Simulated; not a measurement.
# In: a two-dimensional strain map, part 2 of 2

This session takes In and sets out to strain the cell in the xy plane and along z independently.

DFT PBEsol, scalar-relativistic, plane waves, PAW. Earlier steps stand in the parts before.

### Step 9. p = 0.000, q = 0.080

This is In in the hcp structure; at room conditions it is tetragonal.

File input.yaml:

```yaml
crystal:
  lattice:
    - [3.335484782, 0.0, 0.0]
    - [-1.667742391, 2.8886145552, 0.0]
    - [0.0, 0.0, 5.9498743536]
  atoms:
    - { symbol: In, position: [0.3333333333, 0.6666666667, 0.25] }
    - { symbol: In, position: [0.6666666667, 0.3333333333, 0.75] }
basis:
  ecutwfc: 420
kpoints:
  mp_grid: { grid: [18, 18, 10] }
hamiltonian:
  xc: pbesol
scf:
  occupations: { method: gaussian, width: 0.15 }
output:
  forces: true
  stress: true
  eigenvalues: true
```

Log, cut to the lines that bear on the results:

```text
[...]
SCF converged after 6 iterations
Free energy (F): -11050.719733 eV
[...]
E sigma→0 (E₀):  -11050.714508 eV
Entropy (-TS):   -0.010450 eV (-5.225 meV/atom)
Fermi energy:    8.862919 eV
[...]
--- Forces (eV/Å), atoms counted from 1 ---
  atom   1  In    -0.00000000    -0.00000000     0.00000000
  atom   2  In     0.00000000     0.00000000    -0.00000000
[...]
--- Stress (GPa, compression-positive) ---
       -3.098276       0.000000       0.000000
       -0.000000      -3.098276       0.000000
        0.000000       0.000000      -4.166480
  P = ⅓ Tr σ = -3.4543 GPa (-34.543 kbar)
--- Band table (eV; the first three rows and the last of 222) ---
  k-point 0: bands = ["-5.6716", "-5.6700", "-5.6054", "-5.6054", "-5.5901", "-5.5901", "-5.4775", "-5.4775", "-5.3761", "-5.3761", "-0.1048", "3.7210", "5.6219", "16.8008", "17.6656", "17.6656", "19.1751"]
[...]
```

It took 7.9 s on 1 thread of an Arm CPU, shared host; peak memory 0.44 GiB.

### Step 10. p = 0.080, q = -0.080

Edit input.yaml of step 9 so:

```diff
@@ -2,5 +2,5 @@
   lattice:
-    - [3.335484782, 0.0, 0.0]
-    - [-1.667742391, 2.8886145552, 0.0]
-    - [0.0, 0.0, 5.9498743536]
+    - [3.6023235646, 0.0, 0.0]
+    - [-1.8011617823, 3.1197037196, 0.0]
+    - [0.0, 0.0, 5.0684114864]
   atoms:
```

Log, cut to the lines that bear on the results:

```text
[...]
SCF converged after 7 iterations
Free energy (F): -11050.720867 eV
[...]
E sigma→0 (E₀):  -11050.717028 eV
Entropy (-TS):   -0.007679 eV (-3.840 meV/atom)
Fermi energy:    8.936797 eV
[...]
--- Forces (eV/Å), atoms counted from 1 ---
  atom   1  In    -0.00000000    -0.00000000     0.00000000
  atom   2  In     0.00000000     0.00000000     0.00000000
[...]
--- Stress (GPa, compression-positive) ---
       -3.213955       0.000000       0.000000
       -0.000000      -3.213955       0.000000
        0.000000       0.000000      -2.442602
  P = ⅓ Tr σ = -2.9568 GPa (-29.568 kbar)
--- Band table (eV; the first three rows and the last of 222) ---
  k-point 0: bands = ["-5.5972", "-5.5353", "-5.5353", "-5.5066", "-5.5066", "-5.4723", "-5.4723", "-5.4412", "-5.2623", "-5.2623", "-0.0785", "6.2288", "6.5002", "14.9615", "14.9615", "17.0687", "17.0687"]
[...]
```

Wall time 8.9 s (1 thread of an Arm CPU, shared host); peak memory 0.44 GiB.

### Step 11. At p = 0.080, q = 0.000

Edit input.yaml of step 10 so:

```diff
@@ -4,3 +4,3 @@
     - [-1.8011617823, 3.1197037196, 0.0]
-    - [0.0, 0.0, 5.0684114864]
+    - [0.0, 0.0, 5.50914292]
   atoms:
```

Log, cut to the lines that bear on the results:

```text
Warning: RAYON_NUM_THREADS=1 ignored (pool sized by the plan → 1); use --threads N
[...]
Pseudopotentials: kind: paw
Pseudopotential: In, paw, valence charge 13, recommended cutoff 420 eV (normal), In.paw
Functional definition: PBEsol
[...]
Crystal: 2 atoms, lattice volume = 61.913 Å³
Basis set: ecut = 420 eV, 1183 PW (Γ), exchange–correlation on 50×50×80 points (8 copies of the dense FFT grid, shifted against one another)
Bands: 17, of which v1, the nominal top of the filled ones, is band 13 counted from 1 (12 counted from 0)
Symmetry: 24 space group operations
Space group: P63/mmc (ITA 194), of the structure as read, at distance tolerance 4.0e-5 Å
k-points: 222 of 3240
[...]
SCF iter   1: F=—  HF=-11050.606837 eV  |F-HF|=—  |Δ(HF+E_count)|=         —  Δρ=2.38e-3  dr2=2.87e-3  ethr=1.77e-3  ⟨swp⟩=5.4  Hψ=17964  notcnv=0
[...]
SCF iter   7: F=-11050.603540 eV  HF=-11050.603540 eV  |F-HF|=1.63e-8  |Δ(HF+E_count)|=   5.05e-7  Δρ=6.12e-6  dr2=1.60e-8  ethr=3.85e-10  ⟨swp⟩=4.2  Hψ=15422  notcnv=0
[...]
SCF converged after 7 iterations
Free energy (F): -11050.603540 eV
[...]
E sigma→0 (E₀):  -11050.597269 eV
Entropy (-TS):   -0.012543 eV (-6.271 meV/atom)
Fermi energy:    7.914914 eV
[...]
--- Forces (eV/Å), atoms counted from 1 ---
  atom   1  In    -0.00000000    -0.00000000     0.00000000
  atom   2  In     0.00000000     0.00000000     0.00000000
[...]
--- Stress (GPa, compression-positive) ---
       -5.009482      -0.000000       0.000000
       -0.000000      -5.009482       0.000000
        0.000000       0.000000      -4.583916
  P = ⅓ Tr σ = -4.8676 GPa (-48.676 kbar)
--- Band table (eV; the first three rows and the last of 222) ---
  k-point 0: bands = ["-6.5271", "-6.4783", "-6.4783", "-6.4677", "-6.4595", "-6.4595", "-6.4571", "-6.4571", "-6.2954", "-6.2954", "-0.5751", "4.2905", "5.4136", "14.4062", "14.4062", "16.1931", "16.1931"]
[...]
```

Run time: 9.4 s. Hardware: 1 thread of an Arm CPU, shared host; peak memory 0.45 GiB.

### Step 12. Point p = 0.080, q = 0.080

Edit input.yaml of step 11 so:

```diff
@@ -4,3 +4,3 @@
     - [-1.8011617823, 3.1197037196, 0.0]
-    - [0.0, 0.0, 5.50914292]
+    - [0.0, 0.0, 5.9498743536]
   atoms:
```

Log, cut to the lines that bear on the results:

```text
Warning: RAYON_NUM_THREADS=1 ignored (pool sized by the plan → 1); use --threads N
[...]
Pseudopotentials: kind: paw
Pseudopotential: In, paw, valence charge 13, recommended cutoff 420 eV (normal), In.paw
Functional definition: PBEsol
[...]
Crystal: 2 atoms, lattice volume = 66.866 Å³
Basis set: ecut = 420 eV, 1291 PW (Γ), exchange–correlation on 50×50×80 points (8 copies of the dense FFT grid, shifted against one another)
Bands: 17, of which v1, the nominal top of the filled ones, is band 13 counted from 1 (12 counted from 0)
Symmetry: 24 space group operations
Space group: P63/mmc (ITA 194), of the structure as read, at distance tolerance 4.1e-5 Å
k-points: 222 of 3240
[...]
SCF iter   1: F=—  HF=-11050.439727 eV  |F-HF|=—  |Δ(HF+E_count)|=         —  Δρ=2.13e-3  dr2=2.08e-3  ethr=1.77e-3  ⟨swp⟩=5.4  Hψ=17927  notcnv=0
[...]
SCF iter   7: F=-11050.436971 eV  HF=-11050.436971 eV  |F-HF|=4.15e-10  |Δ(HF+E_count)|=   7.46e-8  Δρ=9.96e-7  dr2=5.69e-10  ethr=3.85e-10  ⟨swp⟩=4.7  Hψ=13986  notcnv=0
[...]
SCF converged after 7 iterations
Free energy (F): -11050.436971 eV
[...]
E sigma→0 (E₀):  -11050.430615 eV
Entropy (-TS):   -0.012712 eV (-6.356 meV/atom)
Fermi energy:    7.073429 eV
[...]
--- Forces (eV/Å), atoms counted from 1 ---
  atom   1  In    -0.00000000    -0.00000000     0.00000000
  atom   2  In     0.00000000     0.00000000    -0.00000000
[...]
--- Stress (GPa, compression-positive) ---
       -5.686837       0.000000       0.000000
        0.000000      -5.686837       0.000000
        0.000000       0.000000      -6.087712
  P = ⅓ Tr σ = -5.8205 GPa (-58.205 kbar)
--- Band table (eV; the first three rows and the last of 222) ---
  k-point 0: bands = ["-7.3618", "-7.3515", "-7.3323", "-7.3323", "-7.3197", "-7.3197", "-7.2848", "-7.2848", "-7.1888", "-7.1888", "-1.0110", "2.7327", "4.5854", "13.9103", "13.9103", "15.3861", "15.3861"]
[...]
```

Wall time 9.6 s (1 thread of an Arm CPU, shared host); peak memory 0.46 GiB.

### Step 13. At p = -0.080, q = -0.040

Edit input.yaml of step 12 so:

```diff
@@ -2,5 +2,5 @@
   lattice:
-    - [3.6023235646, 0.0, 0.0]
-    - [-1.8011617823, 3.1197037196, 0.0]
-    - [0.0, 0.0, 5.9498743536]
+    - [3.0686459995, 0.0, 0.0]
+    - [-1.5343229997, 2.6575253908, 0.0]
+    - [0.0, 0.0, 5.2887772032]
   atoms:
```

Log, cut to the lines that bear on the results:

```text
Warning: RAYON_NUM_THREADS=1 ignored (pool sized by the plan → 1); use --threads N
[...]
Pseudopotentials: kind: paw
Pseudopotential: In, paw, valence charge 13, recommended cutoff 420 eV (normal), In.paw
Functional definition: PBEsol
[...]
Crystal: 2 atoms, lattice volume = 43.130 Å³
Basis set: ecut = 420 eV, 845 PW (Γ), exchange–correlation on 48×48×72 points (8 copies of the dense FFT grid, shifted against one another)
Bands: 17, of which v1, the nominal top of the filled ones, is band 13 counted from 1 (12 counted from 0)
Symmetry: 24 space group operations
Space group: P63/mmc (ITA 194), of the structure as read, at distance tolerance 3.5e-5 Å
k-points: 222 of 3240
[...]
SCF iter   1: F=—  HF=-11050.535900 eV  |F-HF|=—  |Δ(HF+E_count)|=         —  Δρ=4.01e-3  dr2=4.74e-3  ethr=1.77e-3  ⟨swp⟩=5.4  Hψ=17977  notcnv=0
[...]
SCF iter   7: F=-11050.531727 eV  HF=-11050.531727 eV  |F-HF|=3.66e-9  |Δ(HF+E_count)|=   2.41e-7  Δρ=3.68e-6  dr2=4.73e-9  ethr=3.85e-10  ⟨swp⟩=6.3  Hψ=18170  notcnv=0
[...]
SCF converged after 7 iterations
Free energy (F): -11050.531727 eV
[...]
E sigma→0 (E₀):  -11050.526954 eV
Entropy (-TS):   -0.009546 eV (-4.773 meV/atom)
Fermi energy:    13.145188 eV
[...]
--- Forces (eV/Å), atoms counted from 1 ---
  atom   1  In     0.00000000     0.00000000     0.00000000
  atom   2  In    -0.00000000     0.00000000     0.00000000
[...]
--- Stress (GPa, compression-positive) ---
       12.748179      -0.000000       0.000000
        0.000000      12.748179       0.000000
        0.000000       0.000000      11.008666
  P = ⅓ Tr σ = 12.1683 GPa (121.683 kbar)
--- Band table (eV; the first three rows and the last of 222) ---
  k-point 0: bands = ["-1.9526", "-1.8358", "-1.7416", "-1.7416", "-1.6990", "-1.6990", "-1.5108", "-1.5108", "-1.2592", "-1.2592", "2.0398", "7.9913", "8.5478", "23.6701", "23.6701", "23.6879", "24.7662"]
[...]
```

Run time: 6.9 s. Hardware: 1 thread of an Arm CPU, shared host; peak memory 0.4 GiB.

### Step 14. At p = -0.080, q = 0.040

Edit input.yaml of step 13 so:

```diff
@@ -4,3 +4,3 @@
     - [-1.5343229997, 2.6575253908, 0.0]
-    - [0.0, 0.0, 5.2887772032]
+    - [0.0, 0.0, 5.7295086368]
   atoms:
```

Log, cut to the lines that bear on the results:

```text
Warning: RAYON_NUM_THREADS=1 ignored (pool sized by the plan → 1); use --threads N
[...]
Pseudopotentials: kind: paw
Pseudopotential: In, paw, valence charge 13, recommended cutoff 420 eV (normal), In.paw
Functional definition: PBEsol
[...]
Crystal: 2 atoms, lattice volume = 46.724 Å³
Basis set: ecut = 420 eV, 895 PW (Γ), exchange–correlation on 48×48×80 points (8 copies of the dense FFT grid, shifted against one another)
Bands: 17, of which v1, the nominal top of the filled ones, is band 13 counted from 1 (12 counted from 0)
Symmetry: 24 space group operations
Space group: P63/mmc (ITA 194), of the structure as read, at distance tolerance 3.6e-5 Å
k-points: 222 of 3240
[...]
SCF iter   1: F=—  HF=-11050.667827 eV  |F-HF|=—  |Δ(HF+E_count)|=         —  Δρ=3.36e-3  dr2=4.16e-3  ethr=1.77e-3  ⟨swp⟩=5.4  Hψ=18051  notcnv=0
[...]
SCF iter   7: F=-11050.663597 eV  HF=-11050.663597 eV  |F-HF|=1.22e-8  |Δ(HF+E_count)|=   4.04e-7  Δρ=6.15e-6  dr2=1.22e-8  ethr=3.85e-10  ⟨swp⟩=4.3  Hψ=15418  notcnv=0
[...]
SCF converged after 7 iterations
Free energy (F): -11050.663597 eV
[...]
E sigma→0 (E₀):  -11050.657753 eV
Entropy (-TS):   -0.011687 eV (-5.843 meV/atom)
Fermi energy:    11.801587 eV
[...]
--- Forces (eV/Å), atoms counted from 1 ---
  atom   1  In    -0.00000000     0.00000000     0.00000000
  atom   2  In     0.00000000    -0.00000000     0.00000000
[...]
--- Stress (GPa, compression-positive) ---
        8.278822      -0.000000       0.000000
        0.000000       8.278822       0.000000
        0.000000       0.000000       1.744870
  P = ⅓ Tr σ = 6.1008 GPa (61.008 kbar)
--- Band table (eV; the first three rows and the last of 222) ---
  k-point 0: bands = ["-3.1292", "-3.1028", "-2.9699", "-2.9699", "-2.9466", "-2.9466", "-2.6833", "-2.6833", "-2.5456", "-2.5456", "1.3534", "5.8596", "7.4292", "19.7935", "22.9250", "22.9250", "23.5462"]
[...]
```

Run time: 7.4 s. Hardware: 1 thread of an Arm CPU, shared host; peak memory 0.41 GiB.

### Step 15. The scan collected

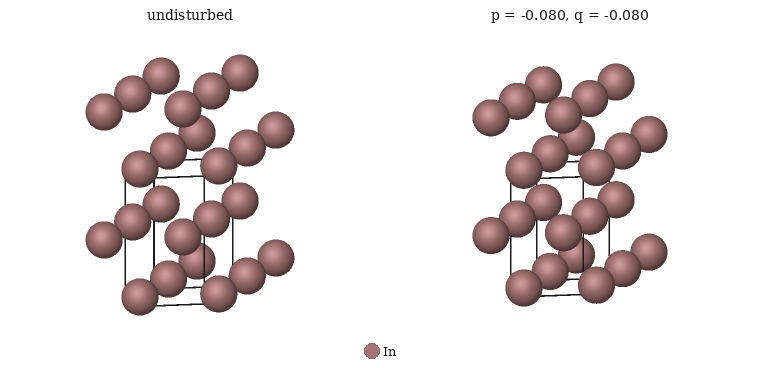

The undisturbed cell and the costliest point of the scan, at one scale, with neighbouring cells.

Energy above the undisturbed cell in meV/atom; points alike by symmetry are filled in, and a dash was not computed:

```csv
p \ q,-0.080,-0.040,0.000,0.040,0.080
-0.080,207.2,131.5,84.7,65.5,62.7
-0.040,–,–,–,–,–
0.000,14.5,–,0.0,–,37.5
0.040,–,–,–,–,–
0.080,36.9,–,95.6,–,178.8
```

Pressure in GPa:

```
 p \ q  -0.080  -0.040  0.000  0.040  0.080
-0.080    16.7    12.2    8.7    6.1    4.2
-0.040       –       –      –      –      –
 0.000     2.8       –   -1.2      –   -3.5
 0.040       –       –      –      –      –
 0.080    -3.0       –   -4.9      –   -5.8
```

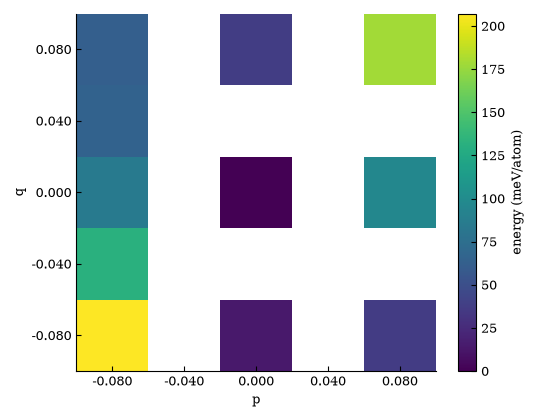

The energy map; blank cells were not computed.

### Step 16. Results

What follows sums up all 2 parts.

```
                         quantity                                        value
                    highest point  207.2 meV/atom at (p, q) = (-0.080, -0.080)
lowest point away from the origin             14.5 meV/atom at (0.000, -0.080)
```

In words: The undisturbed cell is the lowest computed point. At |p| = |q| = 0.080, points where p and q have the same sign cost 193.0 meV/atom on average, those of opposite sign 49.8: stretching in the plane is cheaper with a contraction along z.
